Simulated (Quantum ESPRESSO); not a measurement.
# GaSb (F-43m): the LO frequency by hand

Aim: work out the LO frequency and the static dielectric constant of GaSb (F-43m) from one linear-response run, then check them.

Calculated with Quantum ESPRESSO 7.5; DFT LDA, scalar-relativistic, plane waves, GBRV ultrasoft pseudopotentials.

The database entry behind the starting cell differs from later determinations by our own check (about 0.4 % long), so it need not match the best structure at ambient conditions.

## Step 1: The relaxed structure

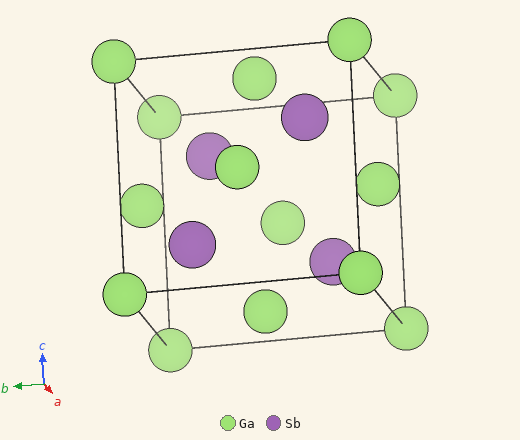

The starting structure, seen from a free direction (gallium green, antimony purple). This picture shows the conventional cell, with its axes. Some periodic images of atoms are drawn too.

This is the cell after its relaxation at this level of theory, not the database cell from which that began.

## Step 2: What the response run gave

A linear-response run on the relaxed cell, with the response to an electric field; only its zone-centre results are used. Cutoff 50 Ry, k mesh 8×8×8 with shifts.

What it wrote:

```text
[banners, grids, parts of the stress and lines that vanish by symmetry left out]
Program PHONON v.7.5
     Reading xml data from directory:

[...]
Exchange-correlation= PZ
                           (   1   1   0   0   0   0   0)
[...]
kinetic-energy cut-off    =      50.0000  Ry
     charge density cut-off    =     400.0000  Ry
     convergence threshold     =      1.0E-18
[...]
Exchange-correlation= PZ
                           (   1   1   0   0   0   0   0)
[...]
q = (   0.0000000   0.0000000   0.0000000 )
     25 Sym.Ops. (with q -> -q+G )
     G cutoff = 1323.1823  (  50557 G-vectors)     FFT grid: ( 54, 54, 54)
     G cutoff =  661.5911  (  17933 G-vectors)  smooth grid: ( 40, 40, 40)
     number of k points=    60
[...]
Mode symmetry, T_d (-43m)  point group:
[...]
Dielectric constant
[...]
End of electric fields calculation
          Dielectric constant in cartesian axis
          (      19.051085823      -0.000000000      -0.000000000 )
          (      -0.000000000      19.051085823       0.000000000 )
          (      -0.000000000       0.000000000      19.051085823 )
          Effective charges (d Force / dE) in cartesian axis without acoustic sum rule applied (asr)
           atom    1  Ga    Mean Z*:        1.66796
      Ex  (        1.66796        0.00000       -0.00000 )
      Ey  (        0.00000        1.66796        0.00000 )
      Ez  (       -0.00000        0.00000        1.66796 )
           atom    2  Sb    Mean Z*:       -1.68069
      Ex  (       -1.68069        0.00000        0.00000 )
      Ey  (        0.00000       -1.68069        0.00000 )
      Ez  (        0.00000        0.00000       -1.68069 )
          Effective charges Sum: Mean:       -0.01272
[...]
Effective charges (d Force / dE) in cartesian axis with asr applied:
           atom    1  Ga    Mean Z*:        1.67432
[...]
atom    2  Sb    Mean Z*:       -1.67432
[...]
Representation #   1 modes #   1   2   3
[...]
End of self-consistent calculation
     Convergence has been achieved
     Representation #   2 modes #   4   5   6
[...]
End of self-consistent calculation
     Convergence has been achieved
[...]
Dielectric constant in cartesian axis
          (      19.051085823      -0.000000000      -0.000000000 )
          (      -0.000000000      19.051085823       0.000000000 )
          (      -0.000000000       0.000000000      19.051085823 )
          Effective charges (d Force / dE) in cartesian axis without acoustic sum rule applied (asr)
           atom    1  Ga    Mean Z*:        1.66796
      Ex  (        1.66796        0.00000       -0.00000 )
      Ey  (        0.00000        1.66796        0.00000 )
      Ez  (       -0.00000        0.00000        1.66796 )
           atom    2  Sb    Mean Z*:       -1.68069
      Ex  (       -1.68069        0.00000        0.00000 )
      Ey  (        0.00000       -1.68069        0.00000 )
      Ez  (        0.00000        0.00000       -1.68069 )
          Effective charges Sum: Mean:       -0.01272
[...]
Effective charges (d Force / dE) in cartesian axis with asr applied:
           atom    1  Ga    Mean Z*:        1.67432
[...]
atom    2  Sb    Mean Z*:       -1.67432
[...]
q = (    0.000000000   0.000000000   0.000000000 )
[...]
freq (    1) =      -0.223506 [THz] =      -7.455354 [cm-1]
     freq (    2) =      -0.223506 [THz] =      -7.455354 [cm-1]
     freq (    3) =      -0.223506 [THz] =      -7.455354 [cm-1]
     freq (    4) =       6.792438 [THz] =     226.571359 [cm-1]
     freq (    5) =       6.792438 [THz] =     226.571359 [cm-1]
     freq (    6) =       6.792438 [THz] =     226.571359 [cm-1]
[...]
Mode symmetry, T_d (-43m)  point group:
     freq (   1-   3) =         -7.5  [cm-1]   --> T_2  G_15 P_4   I+R
     freq (   4-   6) =        226.6  [cm-1]   --> T_2  G_15 P_4   I+R

   JOB DONE.
```

```tsv
quantity	value
cell volume Ω (Å³)	55.287
mass of Ga (u)	69.723
mass of Sb (u)	121.760
Born charge of Ga, raw (e)	1.668
Born charge of Sb, raw (e)	-1.681
ε∞	19.051
ω(TO) after the sum rule (cm⁻¹)	226.7
```

## Step 3: The calculation

The charges must sum to zero over the cell; taking off their mean, -0.006 e, leaves Z* = 1.674 e on Ga. In the polar mode Ga moves against Sb, so the reduced mass is μ = 69.72 × 121.76 / 191.48 = 44.335 u.

A longitudinal wave builds up a field that adds to the restoring force: ω(LO)² = ω(TO)² + 4π Z*² / (μ Ω ε∞), in Hartree atomic units. With μ = 80818 electron masses and Ω = 373.09 bohr³ the second term is 6.1327e-08 Ha², or 2954 cm⁻² (1 Ha = 219474.6 cm⁻¹).

So ω(LO) = √(51393 + 2954) = 233.1 cm⁻¹, and by the Lyddane-Sachs-Teller relation ε₀ = ε∞ (ω(LO)/ω(TO))² = 20.15.

## Step 4: Check against the program

The analysis program adds the same non-analytic term to the full matrix, here for q along (1 0 0).

What it wrote:

```text
[banner, memory and clock lines left out]
Program DYNMAT v.7.5

     Reading Dynamical Matrix from file g.dyn
     ...Force constants read
     ...epsilon and Z* read

     Polarizability (A^3 units)
     multiply by 0.142510 for Clausius-Mossotti correction
        79.417463   -0.000000   -0.000000
        -0.000000   79.417463    0.000000
        -0.000000    0.000000   79.417463

     IR activities are in (D/A)^2/amu units

# mode   [cm-1]    [THz]      IR
    1     -0.00   -0.0000    0.0000
    2      0.00    0.0000    0.0000
    3      0.00    0.0000    0.0000
    4    226.70    6.7964    1.4588
    5    226.70    6.7964    1.4588
    6    233.13    6.9890    1.4588
```

ε₀ comes from the program's run without a direction of q.

```tsv
quantity	by hand	program
ω(LO) (cm⁻¹)	233.1	233.1
ε₀	20.15	20.15
```

## Step 5: Summary of results

| Quantity | Value |
| --- | --- |
| TO mode | 226.7 cm⁻¹ |
| LO mode | 233.1 cm⁻¹ |
| static dielectric constant | 20.15 |

**Reading.** The LO mode of GaSb (F-43m) lies at 233 cm⁻¹, 6 cm⁻¹ above the TO mode; the formula meets the program within 0.1 cm⁻¹, as it must for a cubic crystal with one polar mode. ω(LO)² − ω(TO)² goes with Z*²/ε∞: an error of 5 % in ε∞ would move the LO mode by 0.3 cm⁻¹, and semilocal functionals tend to overestimate ε∞. These are harmonic values at zero temperature, at the volume of this functional, for the structure held cubic; stability elsewhere in the zone is no part of this calculation.

Wall times in the study that this comes from, which may hold more runs than are used here (LDA, GaSb, 2 atoms, k-mesh 8×8×8, cutoff 50 Ry), on shared hosts:

| program | run | hardware | runs | wall time |
| --- | --- | --- | --- | --- |
| Quantum ESPRESSO's pw.x | SCF | 4 MPI ranks of Arm Neoverse V2 | 1 | 27 s |
| Quantum ESPRESSO's ph.x | phonons by linear response | 4 MPI ranks of Arm Neoverse V2 | 1 | 9.5 min |
| Quantum ESPRESSO's dynmat.x | zone-centre modes, IR and Raman | 1 thread of Arm Neoverse V2 | 2 | 0.47 s each |

Each time is that of one step. Some steps read the files of earlier runs, which need not all be listed here.

[Host names and launcher messages were left out of these logs when they were recorded.]

[Logs are printed without paths, hosts, clocks, repeated set-up lines and the standing remarks that a program may print on its own settings, such as how far it seeks lower states.]

[Hosts, paths, dates, database ids (printed as entryN), source tags and the programs' standing remarks are cut or masked in the printed files.]
